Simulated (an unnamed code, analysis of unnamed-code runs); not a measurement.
## V_O (site 2) in TiAl2O5 (Cmcm): charge-transition levels and formation energies

Wanted: the transition levels of a vacancy in TiAl2O5 (Cmcm), from a cell of 128 host atoms with 1 O taken out.

Calculated with the unnamed code; place-levels on PBEsol runs: charge-transition levels and formation energies with image-charge correction and potential alignment at the atomic sites.

## 1. Set-up

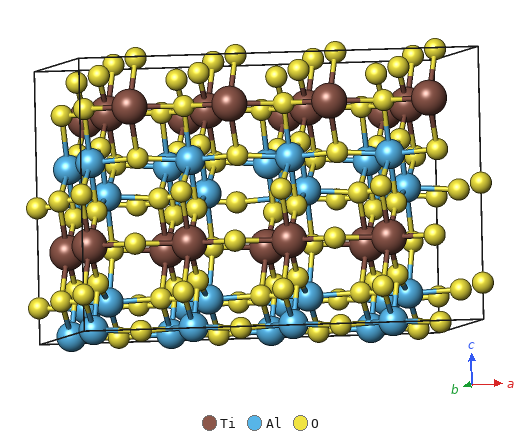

Start, viewed slightly off an axis; titanium brown, aluminium blue, oxygen yellow. Bonds to atoms that aren't drawn are left out. Some periodic images of atoms are drawn too.

The cell holds 127 atoms: 16 Ti, 32 Al and 79 O. Its edges and angles: a = 14.415 Å, b = 10.030 Å, c = 9.641 Å, α = 90.0°, β = 90.0°, γ = 111.1°. It derives from TiAl2O5 (space group Cmcm). Nearest the centre at fractional (0.547, 0.688, 0.433): Al54 at 1.86 Å, Al86 at 1.86 Å, Al85 at 2.00 Å, Ti81 at 2.13 Å, O57 at 2.50 Å, O89 at 2.50 Å, O94 at 2.55 Å, O61 at 2.56 Å.

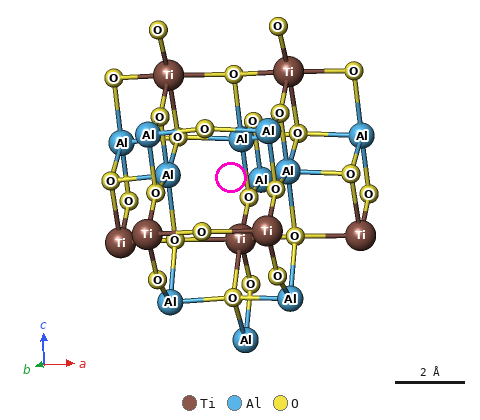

The atoms within 5 Å of the centre. A ring marks the centre wherever it is empty.

The host's dielectric constants go in as inputs: (4.04, 4.01, 4.42) for the electrons alone, (10.47, 9.50, 23.16) with the ions, from a response run on this crystal (DFPT, PBEsol) at that run's own cell.

The cell's shortest repeat is 9.6 Å.

## 2. What was run first

A transition level is the Fermi level at which two charge states cost the same, so each charge needs its own total energy, at its own relaxed structure.

Each atom starts 0.03 Å or so off its site in a random direction. Forces are taken at the zone centre alone. The cell holds 1 electron fewer than the neutral one, with a uniform background that keeps it neutral on the whole. The electron count is odd, so at least one spin is unpaired; this run locks the moment at 1 μB.

The sampling was tested on the host first: at the k-points planned (1x1x1 Gamma-centred) its energy lies 0.001 eV an atom from the dense-mesh value, under the bound of 0.02 eV set for this test; that bounds the host's error, not the defect's.

One of the inputs; charge, spin and start change from state to state.

The input, qp1_M1.relax_smeared/input.yaml:

```yaml
crystal:
  lattice:
    - [-3.60384442, 0.0, 0.0]
    - [1.80192221, -4.68023233, 0.0]
    - [0.0, 0.0, 9.64149422]
  atoms:
    - { symbol: Ti, position: [0.31511455, 0.6302291, 0.25] }
    - { symbol: Ti, position: [0.68488545, 0.3697709, 0.75] }
    - { symbol: Al, position: [0.3592375, 0.71847499, 0.94385021] }
    - { symbol: Al, position: [0.6407625, 0.28152501, 0.05614979] }
    - { symbol: Al, position: [0.3592375, 0.71847499, 0.55614979] }
    - { symbol: Al, position: [0.6407625, 0.28152501, 0.44385021] }
    - { symbol: O, position: [0.18764941, 0.37529883, 0.06674334] }
    - { symbol: O, position: [0.81235059, 0.62470117, 0.93325666] }
    - { symbol: O, position: [0.81235059, 0.62470117, 0.56674334] }
    - { symbol: O, position: [0.18764941, 0.37529883, 0.43325666] }
    - { symbol: O, position: [0.4553213, 0.91064261, 0.11760341] }
    - { symbol: O, position: [0.5446787, 0.08935739, 0.88239659] }
    - { symbol: O, position: [0.7357844, 0.47156881, 0.25] }
    - { symbol: O, position: [0.2642156, 0.52843119, 0.75] }
    - { symbol: O, position: [0.4553213, 0.91064261, 0.38239659] }
    - { symbol: O, position: [0.5446787, 0.08935739, 0.61760341] }
  supercell: [4, 2, 1]
  defects: [{ vacancy: 89 }]
total_charge: 1
basis:
  ecutwfc: 420
  xc_grid: 2
hamiltonian:
  xc: pbesol
kpoints:
  mp_grid: { grid: [1, 1, 1] }
magnetization:
  spin_polarized: true
  initial_magnetization: 1
  spin_locking: { lock_magnetization: hard }
scf:
  occupations: { method: fermi_dirac, width: 0.01 }
  max_iter: 100
output:
  forces: true
  charged_corrections: { epsilon: [4.04, 4.01, 4.42], static_epsilon: [10.47, 9.5, 23.16] }
relax:
  f_tol: 0.01
  max_steps: 80
  random_displacement: { amplitude: 0.03, seed: 7 }
checkpoint:
  write: "../qp1_M1.relax_smeared.run"
  compress: false
  write_wavefunctions: true
  write_every: 100000
```

On the command line:

```sh
> dft run input.yaml --threads 4 --pin off --max-ram 7536MiB --backend cpu --events-out ev --progress --plain --runs-dir out
```

The run of this state that the levels use, under PBEsol:

The input, qp1_M1.point/input.yaml:

```yaml
crystal:
  checkpoint: "../qp1_M1.relax_smeared.run"
  host: checkpoint
total_charge: 1
basis:
  ecutwfc: 420
  xc_grid: 2
hamiltonian:
  xc: pbesol
kpoints:
  mp_grid: { grid: [1, 1, 1] }
magnetization:
  spin_polarized: true
  initial_magnetization: 1
  spin_locking: { lock_magnetization: hard }
scf:
  occupations: { method: fermi_dirac, width: 0.01 }
  max_iter: 100
output:
  forces: true
  eigenvalues: true
  charged_corrections:
    epsilon: [4.04, 4.01, 4.42]
    static_epsilon: [10.47, 9.5, 23.16]
    defect_position: [0.546912, 0.687649, 0.433257]
  eigenstates: { localisation: true }
  populations: true
  efg: {}
  band_densities: [{ bands: [v1, v1] }, { bands: [c1, c1] }]
  write_density: true
  write_potential: true
  volumetric_format: npy
checkpoint:
  read: "../qp1_M1.relax_smeared.run"
  write: "../qp1_M1.point.run"
  compress: false
  write_wavefunctions: false
  write_every: 100000
```

Relaxations under PBEsol at the zone centre alone; times on 4 threads of Intel Xeon Platinum 8259CL at 2.50GHz (Skylake/Cascade Lake), shared host:

```tsv
charge	moment (μB)	occupations	outcome	steps	largest displacement against the far atoms (Å)	time
+1	1	fermi-dirac	converged	6	0.16	4.6 min
0	0	fermi-dirac	converged	7	0.08	2.7 min
0	2	fermi-dirac	converged	6	0.16	5.3 min
```

Single points under PBEsol at the zone centre alone; times on 4 threads of Intel Xeon Platinum 8259CL at 2.50GHz (Skylake/Cascade Lake), shared host:

```tsv
charge	moment (μB)	occupations	outcome	time
+1	1	fermi-dirac	converged	44 s
0	0	fermi-dirac	converged	15 s
0	2	fermi-dirac	converged	46 s
```

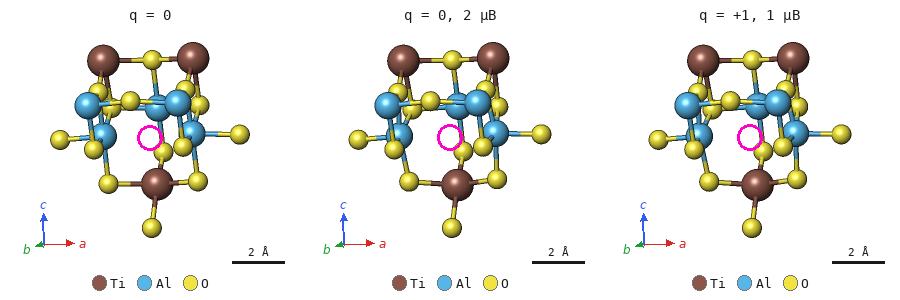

The structures near the centre after relaxation with PBEsol, by charge. A ring marks the centre wherever it is empty.

Distances (Å) from the ideal centre to the nearest atoms after relaxation with PBEsol:

```tsv
charge	moment (μB)	1.	2.	3.	4.	5.	6.
0	0	Al 1.82	Al 1.83	Al 2.07	Ti 2.12	O 2.45	O 2.46
0	2	Al 1.98	Al 1.98	Al 2.16	Ti 2.18	O 2.35	O 2.37
+1	1	Al 1.98	Al 1.98	Al 2.16	Ti 2.18	O 2.35	O 2.36
```

## 3. Placing the levels, PBEsol

A charged cell interacts with its images and the background, and its potential has another zero than the host's. place-levels removes the first by a point-charge model, screened by the static dielectric constant since the ions have relaxed around the charge, and the second by comparing potentials at atoms far from the defect.

The host is a run of the defect-free crystal in the same cutoffs, grids and k-points, so that basis and sampling errors cancel in part in the differences. The host is run in a cell of 16 atoms on a matching mesh. Its band edges are searched through the zone by a band path, so the gap is smaller than, or equal to, that on the mesh. Chemical potentials are energies per atom of O (O2 molecule), run with the same functional and cutoff.

The input, levels.point.yaml:

```yaml
host:
  run: host.point.run
states: [qp1_M1.point.run, q0.point.run, q0_M2.point.run]
geometry_from:
  qp1_M1.point.run: qp1_M1.relax_smeared.run
  q0.point.run: q0.relax_smeared.run
  q0_M2.point.run: q0_M2.relax_smeared.run
  host.point.run: host.relax.run
chemical_potentials:
  O:
    energy: -558.282649
    dataset: "<sha256 of the dataset>"
epsilon: [4.04, 4.01, 4.42]
static_epsilon: [10.47, 9.5, 23.16]
vertical:
  - { from: qp1_M1.point.run, to: qp1_M1.point_neutral.run }
```

On the command line:

```sh
> dft place-levels levels.point.yaml -- --threads 4 --pin off --max-ram 7536MiB
```

Numbers of over 12 decimals in the logs are rounded to 6 here.

Output:

```text
[... repeated set-up lines and file paths are left out, and long positions are rounded to six places ...]
(+1/0) 2.752 eV above the valence edge, 0.272 eV under the conduction edge
formation energy of charge +1: +3.560 eV with the Fermi level at the valence edge
formation energy of charge 0: +6.312 eV with the Fermi level at the valence edge
vertical +1 to 0: no energy, since no alignment is typed
  the change from vertical[0].from (qp1_M1.point.run) to vertical[0].to (qp1_M1.point_neutral.run): by its spins about the atoms it stands at 0.566 0.760 0.346, with an rms radius of about 3.4 Å (2.1 1.7 2.0 Å across the planes of the cell's vectors); [...]
  edges by pbesol, gap 3.025 eV; the host is sampled to repeats of 9.64 Å
  the defect's cells are sampled to repeats of 9.64 Å, like sampling
  charge +1: -100870.6376 eV with its correction of +0.060 eV, at epsilon [10.47, 9.5, 23.16], aligned at sites: -0.0599 eV, mean over 87 atomic sites at or beyond 4.82 Å from the host's site at [0.5469, 0.6877, 0.4333] by the defect at [0.5469, 0.6876, [...]
  charge 0: +0.000 eV for its dipole among its images, +0.027 omitted
  charge 0: states[2] (q0_M2.point.run) stands 0.176 eV higher, with a moment of 2.00 μB against 0.00
  of states[0] (qp1_M1.point.run): it parts from the run at its places by a charge that spreads by about 2 Å along one vector (1.7 Å or more is wide), by the spins about the atoms, where the cell does not tell a trapped carrier from a band state. [...]
  of states[1] (q0.point.run): its only k-point is the zone centre, where a defect's energies can be off by tenths of an eV or more: see "From the zone centre to a mesh" in the quickstart
  of states[2] (q0_M2.point.run): its only k-point is the zone centre, where a defect's energies can be off by tenths of an eV or more: see "From the zone centre to a mesh" in the quickstart; stability_check_not_made
  of vertical[0].from (qp1_M1.point.run): its only k-point is the zone centre, where a defect's energies can be off by tenths of an eV or more: see "From the zone centre to a mesh" in the quickstart; stability_check_not_made; [...]
  vertical[0].to (qp1_M1.point_neutral.run): levels filled in part (TS 0.016 eV): its energy is of no whole electron's
  of vertical[0].to (qp1_M1.point_neutral.run): its only k-point is the zone centre, where a defect's energies can be off by tenths of an eV or more: see "From the zone centre to a mesh" in the quickstart
```

Elapsed: 0.61 s, on 4 threads of Intel Xeon Platinum 8259CL at 2.50GHz (Skylake/Cascade Lake), shared host.

Levels between the charges placed, in eV above the valence top:

```tsv
	gap (eV)	(+1/0)
PBEsol	3.02	2.75
```

Corrections by state:

```tsv
charge	moment (μB)	image terms and alignment (eV)	band filling (eV)	ε used	over the lowest of its charge, as the program ranks them, band filling apart (eV)
+1	1.0	0.060	-	principal values (9.50, 10.47, 23.16)	0.000
0	0.0	0.000	-	-	0.000
0	2.0	0.000	-	-	0.176
```

The charged structures listed were also run neutral, and place-levels reads from each pair, by the potential or the spins, how wide the charge is by which they differ; that can be the carrier of either run.

```tsv
charge	rms radius (Å)	spread where it is widest against the cell (Å)	wide from (Å)	reading
+1	3.4	2.01	1.67	wide
```

The neutral runs of these pairs need not share the spin of the lowest neutral state, and very wide values only mean spread over the cell.

From the program's caveats on the states, each cut to its opening words:

- charge +1 (1 μB): it parts from the run at its places by a charge that spreads by about 2 Å along one vector (1.7 Å or more is wide), by the spins about the atoms, where the [...]
- charge +1 (1 μB), 0, 0 (2 μB): its only k-point is the zone centre, where a defect's energies can be off by tenths of an eV or more
- charge +1 (1 μB), 0 (2 μB): flagged: stability check not made

Chemical potentials of the elements' reference phases, run alike. Formation energy by charge state (elemental references; gap 3.02 eV):

```tsv
charge	at valence top (eV)	at conduction bottom (eV)	correction included (eV)
+1	3.56	6.58	0.06
0	6.31	6.31	0.00
```

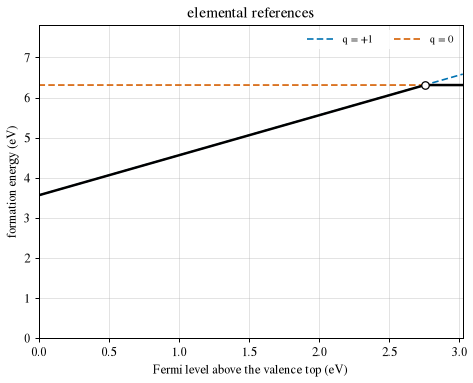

Formation energy against Fermi level; the thick line follows the lowest charge state and circles mark the transition levels.

Charge transition levels, in eV, zero at the valence-band top of the host:

```tsv
	conduction bottom	valence top
V_O2	3.02	0.00
```

```tsv
	level	energy (eV)
V_O2	(+1/0)	2.75
```

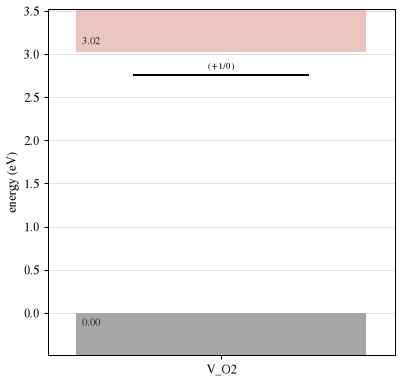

Charge transition levels. Shaded: valence and conduction bands.

## 4. Outcome

| Quantity | Value |
| --- | --- |
| gap of the host | 3.02 eV (PBEsol) |
| level (plus 1/0) | 2.75 eV above the valence top |
| lowest of the charges placed, just above the valence top (0.02 eV) | +1 |
| lowest of the charges placed, just below the conduction bottom (0.02 eV) | 0 |
| lowest formation energy at mid-gap of the charges run, elemental references | 5.07 eV |

Of the charges placed (0 and +1), the lowest changes at 2.75 eV (+1/0) above the valence top, in a gap of 3.02 eV. Charges above +1 and below 0 were not placed, so these runs say nothing of levels that involve them. States placed: +1 at 1 μB; 0 at 0 μB and 2 μB. Other spin states or structures, where not listed, weren't placed. Limits: sampling at the zone centre alone can move energies of charged and open-shell states by tenths of an eV or more in cells of this size; PBEsol makes the gap too small and tends to spread out bound carriers; where a gas molecule sets a chemical potential or the host's formation energy, its binding is uncorrected.

[Logs are printed without paths, hosts, clocks, repeated set-up lines and the standing remarks that a program may print on its own settings, such as how far it seeks lower states.]

[Hosts, paths, dates, database ids (printed as entryN), source tags and the programs' standing remarks are cut or masked in the printed files.]

[Where a table of states has a column of steps, it counts the stored structures, which are thinned; the runs took as many ionic steps or more.]

[A defect's name tells the site on which it was built; relaxed atoms can leave that site.]

[For some hosts the program warned that the k-mesh of the response run may be too coarse for force constants and the static dielectric constant; such warnings are not shown here.]
